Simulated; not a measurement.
# TlSbSe₂: electron bands

TlSbSe₂, orthorhombic, space group Amm2 (No. 38); a = 4.200 Å, b = 4.177 Å and c = 12.513 Å. These bands were computed with PBEsol (a plane-wave cutoff of 420 eV and 8 × 10 × 10 k-points). Dots are the computed points. Zero is the top of the valence band.

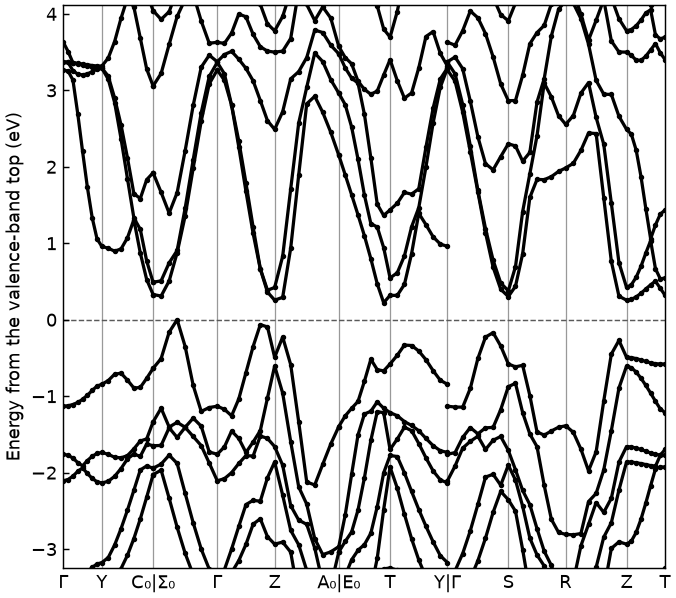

On the lines shown, the highest filled state is between Σ₀ and Γ (about 37 % of the way from Σ₀), the lowest empty one between T and E₀ (about 12 % of the way from T). That makes an indirect gap of 0.22 eV. Vertical transitions start at 0.46 eV, between Z and Γ (about 12 % of the way from Z). The run leaves out spin–orbit coupling, which for Tl and Sb splits and shifts bands noticeably. The run says nothing on whether this crystal structure is the stable one.

Measured cost of the runs behind these results (PBEsol, TlSbSe2, 4 atoms, k-mesh 8×10×10, cutoff 420 eV), all on 2 threads of AMD EPYC 9R45 (Zen 5), shared host:

| run | dense mesh | wall time |
| --- | --- | --- |
| cell relaxation | – | 61 s |
| SCF, dense-mesh levels and bands, from a saved state | 12×14×14 | 27 s |
